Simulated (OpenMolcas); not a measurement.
# Os²⁺ among point charges: CASSCF and CASPT2 levels and susceptibility

Aim: the splitting of the states of Os²⁺ in the field of 6 point charges, its lowest levels with spin-orbit coupling and its magnetic susceptibility.

Method: state-averaged CASSCF and CASPT2, spin-orbit coupling by RASSI with atomic mean-field integrals. Code: OpenMolcas 26.06.

**1. The atom as given**

| Quantity | Value |
| --- | --- |
| Species | Os²⁺ (osmium, Z = 76, 74 electrons) |
| Basis | ANO-RCC-VDZP [7s6p4d2f1g], 68 functions |
| Scalar Hamiltonian | DKH2, point nucleus |
| Inactive shells | 1s 2s 2p 3s 3p 3d 4s 4p 4d 4f 5s 5p |
| Active space | 6 electrons in 5 orbitals (5d) |
| Some configurations of this space | 5d⁶ |
| Orbitals | optimised for each spin and parity, averaged over all roots |

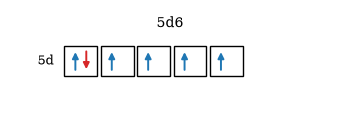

Outer shells as boxes.

The ion sits among 6 point charges of -1.7 e arranged as an octahedron (Oh), 1.99 Å from the ion.

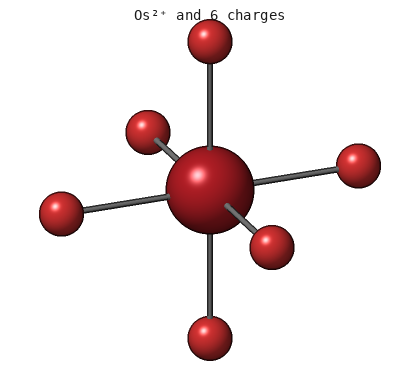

The ion and the point charges (red).

Each step is its own input file, run in one work folder so that later steps find the files of earlier ones. Labels, J, g values, rates, χT and fits are worked out afterwards by a script from the matrices that RASSI stores. The input lists half of the charges; inversion (Group=XYZ) makes the rest.

**2. GATEWAY and SEWARD: basis and integrals**

The input, a.inp:

```
&GATEWAY
Coord
1

Os 0.0 0.0 0.0
Basis=ANO-RCC-VDZP
Group=XYZ
NoMove
AngMom=0.0 0.0 0.0
AMFI
XField
3 Angstrom 0
1.990000 0.000000 0.000000 -1.700000
0.000000 1.990000 0.000000 -1.700000
0.000000 0.000000 1.990000 -1.700000
&SEWARD
```

On the command line:

```
$ OMP_NUM_THREADS=1 MOLCAS_MEM=1689 MOLCAS_PROJECT=a pymolcas a.inp > a.log
```

The program printed:

```text
Basis set label: OS.ANO-RCC...7S6P4D2F1G.

      Electronic valence basis set:
      ------------------
      Associated Effective Charge  76.000000 au
      Associated Actual Charge     76.000000 au
      Nuclear Model: Point charge

      Shell  nPrim  nBasis  Cartesian Spherical Contaminant
         s      24       7        X
         p      21       6        X
         d      15       4                 X
         f      11       2                 X
         g       4       1                 X
                  Relativistic Douglas-Kroll-Hess integrals:
                    - DKH order of Hamiltonian: 2
                    - DKH order of Properties : 0
                  Atomic mean-field integrals
```

**3. CASSCF: quintets of even parity, 5 roots**

The input, a.inp:

```
&RASSCF
FileOrb=start.orb
Symmetry=1
Spin=5
nActEl=6 0 0
Inactive=15 19
Ras2=5 0
CIRoot=5 5 1
SDav=5
CIMx=300
Iter=120 100
PrWF=0.3
OrbListing=Nothing
MaxOrb=0
>>> COPY $Project.JobIph JOB001
```

start.orb holds the contracted functions of the basis, ordered by shell, or the orbitals of the step before.

The program printed, cut to the lines that bear on the results:

```text
[...]
      Number of active orbitals                  5
[...]
      Spin quantum number                      2.0
[...]
      Active orbitals                            5   0
[...]
      Number of CSFs                             5
      Number of root(s) required                 5
[...]
      Convergence after  9 iterations
[...]
      Natural orbitals and occupation numbers for root  1
      sym 1:   1.000000   2.000000   1.000000   1.000000   1.000000
      Natural orbitals and occupation numbers for root  2
      sym 1:   1.000000   1.000000   1.000000   2.000000   1.000000
      Natural orbitals and occupation numbers for root  3
      sym 1:   2.000000   1.000000   1.000000   1.000000   1.000000
::    RASSCF root number  1 Total energy: -17242.25674905
::    RASSCF root number  2 Total energy: -17242.25674905
::    RASSCF root number  3 Total energy: -17242.25674905
::    RASSCF root number  4 Total energy: -17242.17787669
::    RASSCF root number  5 Total energy: -17242.17787669
```

**4. CASSCF: triplets of even parity, 45 roots**

The input, a.inp:

```
&RASSCF
FileOrb=start.orb
Symmetry=1
Spin=3
nActEl=6 0 0
Inactive=15 19
Ras2=5 0
CIRoot=45 45 1
SDav=45
CIMx=300
Iter=120 100
PrWF=0.3
OrbListing=Nothing
MaxOrb=0
>>> COPY $Project.JobIph JOB002
```

The program printed, cut to the lines that bear on the results:

```text
[...]
      Number of active orbitals                  5
[...]
      Spin quantum number                      1.0
[...]
      Active orbitals                            5   0
[...]
      Number of CSFs                            45
      Number of root(s) required                45
[...]
      Convergence after  7 iterations
[...]
      Natural orbitals and occupation numbers for root  1
      sym 1:   1.723045   1.969863   0.759839   1.264944   0.282309
      Natural orbitals and occupation numbers for root  2
      sym 1:   1.145448   1.968893   0.157718   1.842862   0.885079
      Natural orbitals and occupation numbers for root  3
      sym 1:   1.969033   1.146810   0.158952   1.841406   0.883799
::    RASSCF root number  1 Total energy: -17242.24376473
::    RASSCF root number  2 Total energy: -17242.24376473
::    RASSCF root number  3 Total energy: -17242.24376473
[...]
::    RASSCF root number 27 Total energy: -17242.09885740
::    RASSCF root number 28 Total energy: -17242.09885740
::    RASSCF root number 29 Total energy: -17242.09885740
::    RASSCF root number 30 Total energy: -17242.09563994
```

**5. Reference wave functions, singlets of even parity, 50 roots**

The input, a.inp:

```
&RASSCF
FileOrb=start.orb
Symmetry=1
Spin=1
nActEl=6 0 0
Inactive=15 19
Ras2=5 0
CIRoot=50 50 1
SDav=50
CIMx=300
Iter=120 100
PrWF=0.3
OrbListing=Nothing
MaxOrb=0
>>> COPY $Project.JobIph JOB003
```

The program printed, cut to the lines that bear on the results:

```text
[...]
      Number of active orbitals                  5
[...]
      Spin quantum number                      0.0
[...]
      Active orbitals                            5   0
[...]
      Number of CSFs                            50
      Number of root(s) required                50
[...]
      Convergence after  7 iterations
[...]
      Natural orbitals and occupation numbers for root  1
      sym 1:   0.033043   1.977971   0.033043   1.977971   1.977971
      Natural orbitals and occupation numbers for root  2
      sym 1:   0.027406   1.000515   1.984174   1.984704   1.003201
      Natural orbitals and occupation numbers for root  3
      sym 1:   0.026975   1.984702   1.000947   1.002765   1.984610
::    RASSCF root number  1 Total energy: -17242.27067983
::    RASSCF root number  2 Total energy: -17242.21308871
::    RASSCF root number  3 Total energy: -17242.21308871
[...]
::    RASSCF root number 27 Total energy: -17242.06235927
::    RASSCF root number 28 Total energy: -17242.06020600
::    RASSCF root number 29 Total energy: -17242.05368691
::    RASSCF root number 30 Total energy: -17242.04823123
```

**6. RASSI: spin-orbit coupling between the states**

The input, a.inp:

```
&RASSI
NrOfJobIphs=3 5 45 50
1 2 3 4 5
1 2 3 4 5 6 7 8 9 10 11 12 13 14 15 16 17 18 19 20 21 22 23 24 25 26 27
28 29 30 31 32 33 34 35 36 37 38 39 40 41 42 43 44 45
1 2 3 4 5 6 7 8 9 10 11 12 13 14 15 16 17 18 19 20 21 22 23 24 25 26 27
28 29 30 31 32 33 34 35 36 37 38 39 40 41 42 43 44 45 46 47 48 49 50
IphNames
JOB001
JOB002
JOB003
EJob
SpinOrbit
DIPRint=1.0
SOCoupling=1000.0
Subsets=2
Property=9
'ANGMOM' 1 'ANGMOM' 2 'ANGMOM' 3 'MLTPL  1' 1 'MLTPL  1' 2 'MLTPL  1' 3
'AMFI' 1 'AMFI' 2 'AMFI' 3
SOProperty=3
'ANGMOM' 1 'ANGMOM' 2 'ANGMOM' 3
```

The program printed, cut to the lines that bear on the results:

```text
SPIN-FREE ENERGIES:
  (Shifted by EMIN (a.u.) =     -17242.2706798265)
 SF State       Relative EMIN(au)   Rel lowest level(eV)    D:o, cm**(-1)      L_eff
    51             0.0000000000        0.0000000000              0.0000         4.6
     2             0.0139307741        0.3790756739           3057.4515         2.0
     3             0.0139307741        0.3790756739           3057.4515         2.0
     1             0.0139307741        0.3790756739           3057.4515         2.0
     6             0.0269150952        0.7323970515           5907.1806         3.7
     7             0.0269150952        0.7323970515           5907.1806         3.7
     8             0.0269150952        0.7323970515           5907.1806         3.7
     9             0.0464531891        1.2640556721          10195.2966         4.0
    10             0.0464531891        1.2640556721          10195.2966         4.0
    11             0.0464531891        1.2640556721          10195.2966         4.0
[...]
Eigenvalues of complex Hamiltonian:
   -----------------------------------
  (Shifted by EMIN (a.u.) =     -17242.2706798265)
 SO State       Relative EMIN(au)   Rel lowest level(eV)    D:o, cm**(-1)     J-value
     1            -0.0309090252        0.0000000000              0.0000         3.2
     2            -0.0117129326        0.5223522891           4213.0553         3.0
     3            -0.0117129326        0.5223522889           4213.0553         3.0
     4            -0.0086047089        0.6069313634           4895.2316         3.3
     5            -0.0086047089        0.6069313636           4895.2316         2.6
     6            -0.0086047089        0.6069313637           4895.2316         2.8
     7            -0.0073240260        0.6417805228           5176.3090         2.9
     8            -0.0073240260        0.6417805230           5176.3090         2.9
     9            -0.0073240260        0.6417805228           5176.3090         2.9
    10             0.0006863484        0.8597539129           6934.3830         2.6
    11             0.0006863484        0.8597539129           6934.3830         2.6
[...]
```

Time for these steps: 24 s (1 thread of Arm Neoverse V1, shared host).

Spin-free states, with their symmetry labels:

```csv
state,degeneracy,E (cm-1),free-ion L (%)
1A1,1,0,G (53)
5T2,3,3057,D (100)
3T1,3,5907,H (45)
3T2,3,10195,G (36)
1T1,3,12640,I (58)
3T1,3,19395,H (69)
5E,2,20368,D (100)
3T2,3,20551,H (48)
1T2,3,21214,I (48)
3E,2,21757,G (50)
3T1,3,22873,G (46)
3T2,3,26376,D (53)
1E,2,27774,G (73)
1T2,3,27814,I (51)
1A1,1,28481,I (51)
3A2,1,30343,F (100)
1T1,3,32700,G (47)
1A2,1,33508,I (56)
1T2,3,34851,F (32)
3T1,3,35389,H (56)
3E,2,36324,H (66)
3T2,3,37711,F (44)
3A1,1,38417,G (100)
1E,2,39883,D (56)
```

With spin-orbit coupling:

```tsv
E (cm-1)	Degeneracy	Label	2S+1
0.0	1	A1	1
4213	2	E	5
4895	3	T1	5
5176	3	T2	5
6934	3	T2	5
8379	3	T1	5
8615	1	A1	5
11877	2	E	3
13062	3	T1	3
13818	3	T2	5
15694	2	E	3
16295	3	T1	3
17034	3	T2	3
17444	1	A2	3
18541	3	T1	3
18751	1	A1	3
21937	2	E	3
22311	3	T2	3
22961	1	A1	5
23631	3	T1	5
24045	3	T2	3
24119	1	A2	5
24285	2	E	3
25122	3	T1	3
```

The table of states holds 24 of 43 computed; the rest, higher up, is left out.

Powder χT (cm³ K/mol): 0.00 at 2 K, 0.00 at 5 K, 0.01 at 10 K, 0.01 at 20 K, 0.03 at 50 K, 0.05 at 100 K, 0.08 at 150 K, 0.11 at 200 K, 0.14 at 250 K, 0.16 at 300 K.

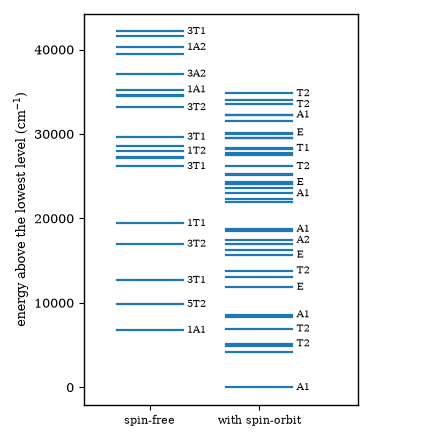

The states in the field without (left) and with (right) spin-orbit coupling.

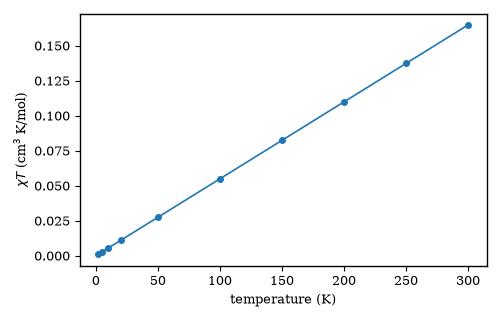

χT against temperature.

Orbitals of the lowest block (energies include the constant potential of the surroundings):

```csv
shell,space,energy (hartree),mean occupation,⟨r²⟩ (bohr²)
1s,inactive,-2721.7729,2.000,0.000402
2s,inactive,-478.0490,2.000,0.00656
2p,inactive,-417.8756,6.000,0.00546
3s,inactive,-112.0953,2.000,0.0428
3p,inactive,-93.9966,6.000,0.0435
3d,inactive,-72.8446,10.000,0.0364
4s,inactive,-23.3232,2.000,0.211
4p,inactive,-17.2469,6.000,0.239
4d,inactive,-9.3729,10.000,0.277
4f,inactive,-0.6071,14.000,0.371
5s,inactive,-1.9470,2.000,1.17
5p,inactive,-0.2796,6.000,1.56
5d,RAS2,,6.000,3.73
```

(Part 1 of 2 ends here.)
